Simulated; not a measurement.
# Ge₂H₄ (triplet): correlated methods under varied settings

What do other methods and options give for Ge₂H₄ (triplet) at this geometry, and how long do they take?

Method: the settings change from run to run; program: unnamed code, Gaussian basis.

15 further runs of the same task are left out: 6 that didn't finish, 9 set aside as unsound or not needed.

### 1 The geometry

The geometry is a PBE0/def2-TZVP stationary point (not a proven minimum) of the parent state, kept for this charge and spin. No spin-orbit coupling is included. The filled d shell of Ge may be among the frozen orbitals whatever the setting's name suggests; the logs give the count.

6 atoms, charge 0, spin multiplicity 3.

Atoms are counted from 1 here; the program's logs count them from 0.

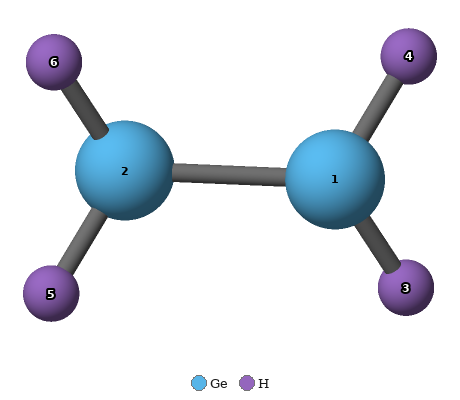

The structure; germanium blue, hydrogen purple; atoms are numbered from 1 in the order of the file.

### 2 CISD/cc-pVDZ

Contents of in.yaml:

```yaml
crystal:
  periodic: [false, false, false]
  atoms:
    - {symbol: Ge, position_ang: [-0.048538, 0.000000, 1.132423]}
    - {symbol: Ge, position_ang: [0.048538, 0.000000, -1.132423]}
    - {symbol: H, position_ang: [0.475581, -1.257455, 1.849196]}
    - {symbol: H, position_ang: [0.475581, 1.257455, 1.849196]}
    - {symbol: H, position_ang: [-0.475581, -1.257455, -1.849196]}
    - {symbol: H, position_ang: [-0.475581, 1.257455, -1.849196]}
basis:
  gaussian: {orbitals: cc-pVDZ}
magnetization: {spin_polarized: false, initial_magnetization: 2}
correlation: {active_space: {ras: {orbitals: [5, 2, 39], electrons: 12, max_holes: 2, max_particles: 2}, fixed_orbitals: true}}
accuracy: high
```

Command:

```
$ dft run in.yaml --threads 1 --pin off --events-out ev --progress --plain --max-ram 2393MiB
```

Standard output:

```text
Functional definition: HF
  name "HF"
  cite "Fock, Z. Phys. 61, 126 (1930) doi:10.1007/BF01340294"
  parent pbe
  exchange = exact_x
  correlation = 0
1632 factors; integrals over basis functions are off by at most 4.4e-9 eV
mean field evaluation 1: about -113005.6376 eV, gradient 1.1e1 eV
mean field evaluation 2: about -113005.6490 eV, gradient 1.1e1 eV
mean field evaluation 4: about -113006.5702 eV, gradient 1.1e0 eV
mean field evaluation 8: about -113006.5799 eV, gradient 8.4e-4 eV
mean field -113006.57989771 eV, -4152.9152126299 hartree, gradient 2.1e-8 eV, S^2 2.000000; 0 other end points of the search recorded, 0 dependent functions left out
reference -113006.57989771 eV, -4152.9152126299 hartree; 35, 33 occupied and 39, 41 virtual orbitals, 1632 factors
state -113011.72935459 eV, -4153.1044516798 hartree
Total energy: -113011.72935459 eV, -4153.1044516798 hartree
```

Wall time 10 s (1 thread of Arm Neoverse V1, shared host).

From the report: 83,352 determinants.

### 3 BCCD on ROHF/cc-pVDZ

Changes to in.yaml since step 2:

```diff
@@ -12,3 +12,3 @@
 magnetization: {spin_polarized: false, initial_magnetization: 2}
-correlation: {active_space: {ras: {orbitals: [5, 2, 39], electrons: 12, max_holes: 2, max_particles: 2}, fixed_orbitals: true}}
-accuracy: high
+correlation: {method: bccd, electrons: outside_noble_gas}
+output: {forces: true}
```

Same command.

Standard output:

```text
Functional definition: HF
  name "HF"
  cite "Fock, Z. Phys. 61, 126 (1930) doi:10.1007/BF01340294"
  parent pbe
  exchange = exact_x
  correlation = 0
826 factors; integrals over basis functions are off by at most 8.6e-4 eV
mean field evaluation 1: about -113005.6454 eV, gradient 1.1e1 eV
mean field evaluation 2: about -113005.6503 eV, gradient 1.1e1 eV
mean field evaluation 4: about -113006.5706 eV, gradient 1.1e0 eV
mean field evaluation 8: about -113006.5797 eV, gradient 6.5e-4 eV
mean field evaluation 16: about -113006.5797 eV, gradient 8.1e-7 eV
mean field -113006.57969397 eV, -4152.9152051426 hartree, gradient 8.1e-7 eV, S^2 2.000000; 0 other end points of the search recorded, 0 dependent functions left out
28 core orbitals not correlated: weight in the atoms' cores, before any rotation towards them, 0.999 or more for the frozen orbitals, at most 0.000 for the correlated occupied ones
reference -113006.57969397 eV, -4152.9152051426 hartree; 7, 5 occupied and 39, 41 virtual orbitals, 826 factors
second order -4.42789967 eV of doubles, -0.06148449 eV of singles
cycle   1  -5.31247441 eV  change   -8.2e-1 eV  update   6.9e-2
cycle   2  -5.58963447 eV  change   -2.8e-1 eV  update   2.6e-2
cycle   3  -5.59811788 eV  change   -8.5e-3 eV  update   7.7e-3
cycle   4  -5.59599386 eV  change    2.1e-3 eV  update   2.8e-3
cycle   5  -5.59505925 eV  change    9.3e-4 eV  update   1.2e-3
cycle   6  -5.59496840 eV  change    9.1e-5 eV  update   4.1e-4
cycle   7  -5.59516346 eV  change   -2.0e-4 eV  update   1.4e-4
cycle   8  -5.59523541 eV  change   -7.2e-5 eV  update   4.3e-5
cycle   9  -5.59521532 eV  change    2.0e-5 eV  update   1.3e-5
cycle  10  -5.59521754 eV  change   -2.2e-6 eV  update   4.9e-6
cycle  11  -5.59521667 eV  change    8.7e-7 eV  update   1.8e-6
the calculation of the forces begins
Total energy: -113012.17491064 eV, -4153.1208255626 hartree
Atom 0 at    -0.048538     0.000000     1.132423 Å, force    -0.624294     0.000000     3.155054 eV/Å
Atom 1 at     0.048538     0.000000    -1.132423 Å, force     0.624294     0.000000    -3.155054 eV/Å
Atom 2 at     0.475581    -1.257455     1.849196 Å, force     0.121631    -0.097771    -0.109328 eV/Å
Atom 3 at     0.475581     1.257455     1.849196 Å, force     0.121631     0.097771    -0.109328 eV/Å
Atom 4 at    -0.475581    -1.257455    -1.849196 Å, force    -0.121631    -0.097771     0.109328 eV/Å
Atom 5 at    -0.475581     1.257455    -1.849196 Å, force    -0.121631     0.097771     0.109328 eV/Å
Dipole moment:    -0.000000    -0.000000     0.000000 e Å
```

It took 11 s on 1 thread of Arm Neoverse V1, shared host.

From the report: correlation -5.5952 eV; largest double amplitude 0.03.

### 4 BCCD(T) on UHF/cc-pVDZ

Changes to in.yaml since step 3:

```diff
@@ -10,5 +10,4 @@
 basis:
-  gaussian: {orbitals: cc-pVDZ}
-magnetization: {spin_polarized: false, initial_magnetization: 2}
-correlation: {method: bccd, electrons: outside_noble_gas}
-output: {forces: true}
+  gaussian: {orbitals: cc-pVDZ, point_charges: [{charge: 0.50, position_ang: [4.159, -0.280, 0.991]}]}
+magnetization: {spin_polarized: true, initial_magnetization: 2}
+correlation: {method: bccd_t, electrons: outside_noble_gas}
```

Same command.

Standard output:

```text
Functional definition: HF
  name "HF"
  cite "Fock, Z. Phys. 61, 126 (1930) doi:10.1007/BF01340294"
  parent pbe
  exchange = exact_x
  correlation = 0
826 factors; integrals over basis functions are off by at most 8.3e-4 eV
mean field evaluation 1: about -113005.6742 eV, gradient 8.8e0 eV
mean field evaluation 2: about -113005.6795 eV, gradient 8.8e0 eV
mean field evaluation 4: about -113006.6759 eV, gradient 9.3e-1 eV
mean field evaluation 8: about -113006.6911 eV, gradient 3.5e-3 eV
mean field -113006.69113627 eV, -4152.9193005716 hartree, gradient 5.8e-6 eV, S^2 2.014154; 0 other end points of the search recorded, 0 dependent functions left out
28 core orbitals not correlated: weight in the atoms' cores, before any rotation towards them, 0.999 or more for the frozen orbitals, at most 0.000 for the correlated occupied ones
reference -113006.69113627 eV, -4152.9193005716 hartree; 7, 5 occupied and 39, 41 virtual orbitals, 826 factors
second order -4.40222900 eV of doubles, -0.00000000 eV of singles
cycle   1  -5.21196473 eV  change   -8.1e-1 eV  update   6.8e-2
cycle   2  -5.49183711 eV  change   -2.8e-1 eV  update   2.5e-2
cycle   3  -5.50163439 eV  change   -9.8e-3 eV  update   7.3e-3
cycle   4  -5.50041056 eV  change    1.2e-3 eV  update   2.6e-3
cycle   5  -5.49995795 eV  change    4.5e-4 eV  update   1.1e-3
cycle   6  -5.49994438 eV  change    1.4e-5 eV  update   3.8e-4
cycle   7  -5.50013198 eV  change   -1.9e-4 eV  update   1.3e-4
cycle   8  -5.50020623 eV  change   -7.4e-5 eV  update   4.7e-5
cycle   9  -5.50018358 eV  change    2.3e-5 eV  update   1.7e-5
cycle  10  -5.50018606 eV  change   -2.5e-6 eV  update   7.1e-6
perturbative correction -0.13562825 eV, -0.0049842461 hartree
Total energy: -113012.32695058 eV, -4153.1264129274 hartree
```

It took 4.2 s on 1 thread of Arm Neoverse V1, shared host.

From the report: ⟨S²⟩ of the determinant 2.014 (pure triplet: 2.00); correlation -5.6358 eV; largest double amplitude 0.03.

### 5 BCCD(T) on UHF/cc-pVDZ

Changes to in.yaml since step 4:

```diff
@@ -10,3 +10,3 @@
 basis:
-  gaussian: {orbitals: cc-pVDZ, point_charges: [{charge: 0.50, position_ang: [4.159, -0.280, 0.991]}]}
+  gaussian: {orbitals: cc-pVDZ, point_charges: [{charge: 0.50, position_ang: [3.899, 0.188, 0.088]}]}
 magnetization: {spin_polarized: true, initial_magnetization: 2}
```

Launched as before.

Standard output:

```text
Functional definition: HF
  name "HF"
  cite "Fock, Z. Phys. 61, 126 (1930) doi:10.1007/BF01340294"
  parent pbe
  exchange = exact_x
  correlation = 0
826 factors; integrals over basis functions are off by at most 8.3e-4 eV
mean field evaluation 1: about -113005.6793 eV, gradient 8.8e0 eV
mean field evaluation 2: about -113005.6845 eV, gradient 8.8e0 eV
mean field evaluation 4: about -113006.6802 eV, gradient 9.2e-1 eV
mean field evaluation 8: about -113006.6954 eV, gradient 3.6e-3 eV
mean field -113006.69537714 eV, -4152.9194564206 hartree, gradient 6.3e-6 eV, S^2 2.014130; 0 other end points of the search recorded, 0 dependent functions left out
28 core orbitals not correlated: weight in the atoms' cores, before any rotation towards them, 0.999 or more for the frozen orbitals, at most 0.000 for the correlated occupied ones
reference -113006.69537714 eV, -4152.9194564206 hartree; 7, 5 occupied and 39, 41 virtual orbitals, 826 factors
second order -4.40442693 eV of doubles, -0.00000000 eV of singles
cycle   1  -5.21384320 eV  change   -8.1e-1 eV  update   6.8e-2
cycle   2  -5.49384306 eV  change   -2.8e-1 eV  update   2.5e-2
cycle   3  -5.50368152 eV  change   -9.8e-3 eV  update   7.3e-3
cycle   4  -5.50244282 eV  change    1.2e-3 eV  update   2.6e-3
cycle   5  -5.50198437 eV  change    4.6e-4 eV  update   1.1e-3
cycle   6  -5.50196960 eV  change    1.5e-5 eV  update   3.7e-4
cycle   7  -5.50215614 eV  change   -1.9e-4 eV  update   1.3e-4
cycle   8  -5.50223038 eV  change   -7.4e-5 eV  update   4.5e-5
cycle   9  -5.50220872 eV  change    2.2e-5 eV  update   1.6e-5
cycle  10  -5.50221109 eV  change   -2.4e-6 eV  update   6.5e-6
perturbative correction -0.13599009 eV, -0.0049975438 hartree
Total energy: -113012.33357832 eV, -4153.1266564922 hartree
```

Wall time 4.3 s (1 thread of Arm Neoverse V1, shared host).

From the report: ⟨S²⟩ of the determinant 2.014 (pure triplet: 2.00); correlation -5.6382 eV; largest double amplitude 0.03.

### 6 MP2 on ROHF/cc-pVDZ

Changes to in.yaml since step 5:

```diff
@@ -10,4 +10,5 @@
 basis:
-  gaussian: {orbitals: cc-pVDZ, point_charges: [{charge: 0.50, position_ang: [3.899, 0.188, 0.088]}]}
-magnetization: {spin_polarized: true, initial_magnetization: 2}
-correlation: {method: bccd_t, electrons: outside_noble_gas}
+  gaussian: {orbitals: cc-pVDZ}
+magnetization: {spin_polarized: false, initial_magnetization: 2}
+correlation: {method: mp2, electrons: outside_noble_gas}
+accuracy: high
```

The command is unchanged.

Standard output:

```text
Functional definition: HF
  name "HF"
  cite "Fock, Z. Phys. 61, 126 (1930) doi:10.1007/BF01340294"
  parent pbe
  exchange = exact_x
  correlation = 0
1632 factors; integrals over basis functions are off by at most 4.4e-9 eV
mean field evaluation 1: about -113005.6376 eV, gradient 1.1e1 eV
mean field evaluation 2: about -113005.6490 eV, gradient 1.1e1 eV
mean field evaluation 4: about -113006.5702 eV, gradient 1.1e0 eV
mean field evaluation 8: about -113006.5799 eV, gradient 8.4e-4 eV
mean field -113006.57989771 eV, -4152.9152126299 hartree, gradient 2.1e-8 eV, S^2 2.000000; 0 other end points of the search recorded, 0 dependent functions left out
mean field evaluation 16: about -113006.5522 eV, gradient 2.9e0 eV
28 core orbitals not correlated: weight in the atoms' cores, before any rotation towards them, 0.999 or more for the frozen orbitals, at most 0.000 for the correlated occupied ones
reference -113006.57989771 eV, -4152.9152126299 hartree; 7, 5 occupied and 39, 41 virtual orbitals, 1632 factors
second order -4.42794476 eV of doubles, -0.06148429 eV of singles
Total energy: -113011.06932676 eV, -4153.0801961045 hartree
```

It took 6 s on 1 thread of Arm Neoverse V1, shared host.

### 7 NEVPT2(6,4)/6-31G

Changes to in.yaml since step 6:

```diff
@@ -10,5 +10,6 @@
 basis:
-  gaussian: {orbitals: cc-pVDZ}
+  gaussian: {orbitals: 6-31G, point_charges: [{charge: -1.00, position_ang: [3.994, 0.665, 0.304]}]}
 magnetization: {spin_polarized: false, initial_magnetization: 2}
-correlation: {method: mp2, electrons: outside_noble_gas}
+correlation: {method: sc_nevpt2, electrons: outside_noble_gas, active_space: {window: {electrons: 6, orbitals: 4}, states: [{multiplicity: 3, weights: [1, 1, 0.5, 1]}]}}
 accuracy: high
+output: {forces: true}
```

Launched as before.

Standard output:

```text
Functional definition: HF
  name "HF"
  cite "Fock, Z. Phys. 61, 126 (1930) doi:10.1007/BF01340294"
  parent pbe
  exchange = exact_x
  correlation = 0
1185 factors; integrals over basis functions are off by at most 3.7e-9 eV
mean field evaluation 1: about -112988.6474 eV, gradient 1.1e1 eV
mean field evaluation 2: about -112988.7315 eV, gradient 1.1e1 eV
mean field evaluation 4: about -112989.5359 eV, gradient 1.9e0 eV
mean field evaluation 8: about -112989.5446 eV, gradient 4.6e-4 eV
mean field -112989.54458542 eV, -4152.2891764502 hartree, gradient 2.0e-8 eV, S^2 2.000000; 0 other end points of the search recorded, 0 dependent functions left out
reference -112989.54458542 eV, -4152.2891764502 hartree; 35, 33 occupied and 31, 33 virtual orbitals, 1185 factors
state -112989.47163531 eV, -4152.2864955831 hartree
state -112984.86692904 eV, -4152.1172757489 hartree
state -112983.56418964 eV, -4152.0694009587 hartree
state -112981.96484137 eV, -4152.0106259939 hartree
state -112989.47163531 eV, -4152.2864955831 hartree; corrected -112991.84893989 eV, -4152.3738599151 hartree
state -112984.86692904 eV, -4152.1172757489 hartree; corrected -112987.76211673 eV, -4152.2236719341 hartree
state -112983.56418964 eV, -4152.0694009587 hartree; corrected -112986.72867547 eV, -4152.1856936681 hartree
state -112981.96484137 eV, -4152.0106259939 hartree; corrected -112985.01881694 eV, -4152.1228575261 hartree
the calculation of the forces begins
WARN: the results are in doubt because close orbitals or states may skew the forces
Total energy: -112987.99834609 eV, -4152.2323532027 hartree
Atom 0 at    -0.048538     0.000000     1.132423 Å, force    -2.427571     0.024027     4.091935 eV/Å
Atom 1 at     0.048538     0.000000    -1.132423 Å, force     2.175688     0.060060    -4.440032 eV/Å
Atom 2 at     0.475581    -1.257455     1.849196 Å, force     0.703953    -0.531841    -0.320950 eV/Å
Atom 3 at     0.475581     1.257455     1.849196 Å, force     0.696879     0.513826    -0.340530 eV/Å
Atom 4 at    -0.475581    -1.257455    -1.849196 Å, force    -0.556955    -0.510000     0.453267 eV/Å
Atom 5 at    -0.475581     1.257455    -1.849196 Å, force    -0.465211     0.444475     0.458299 eV/Å
Dipole moment:     0.377845     0.055400     0.114098 e Å
In doubt: close orbitals or states may skew the forces
```

Wall time 14 s (1 thread of Arm Neoverse V1, shared host).

From the report: 16 determinants; active occupations (of the averaged states) 1.86, 1.43, 1.43, 1.29. Mind the lines of doubt at the end of the log.

### 8 All runs side by side

Where basis and cores are those of an earlier UCCSDT(Q)/cc-pVDZ run (-113012.3512 eV), and the state is the same kind, the miss against it is given. † marks a result that the program doubts.

```
                                                              level         correlated  functions   energy (eV)  from UCCSDT(Q) (meV)   time
                                                       CISD/cc-pVDZ  outside noble gas         74  -113011.7294                 621.9   10 s
                                               BCCD on ROHF/cc-pVDZ  outside noble gas         74  -113012.1749                 176.3   11 s
                     BCCD(T) on UHF/cc-pVDZ (beside a point charge)  outside noble gas         74  -113012.3270                        4.2 s
                     BCCD(T) on UHF/cc-pVDZ (beside a point charge)  outside noble gas         74  -113012.3336                        4.3 s
                                                MP2 on ROHF/cc-pVDZ  outside noble gas         74  -113011.0693                1281.9    6 s
NEVPT2(6,4)/6-31G (mean of several states, beside a point charge) †  outside noble gas         66  -112987.9983                         14 s
```

### 9 Results

| quantity | value |
| --- | --- |
| runs | 6 |
| quickest | BCCD(T) on UHF/cc-pVDZ (beside a point charge), 4.2 s |
| slowest | NEVPT2(6,4)/6-31G (mean of several states, beside a point charge) †, 14 s |

**Reading.** Total energies in different bases, with other cores or another treatment of relativity can't be set against each other. NEVPT2(6,4)/6-31G (mean of several states, beside a point charge) † took 3 times as long as BCCD(T) on UHF/cc-pVDZ (beside a point charge); the jobs differ in more than the method. Among the correlated runs with a miss given, it spans +176 to +1282 meV.
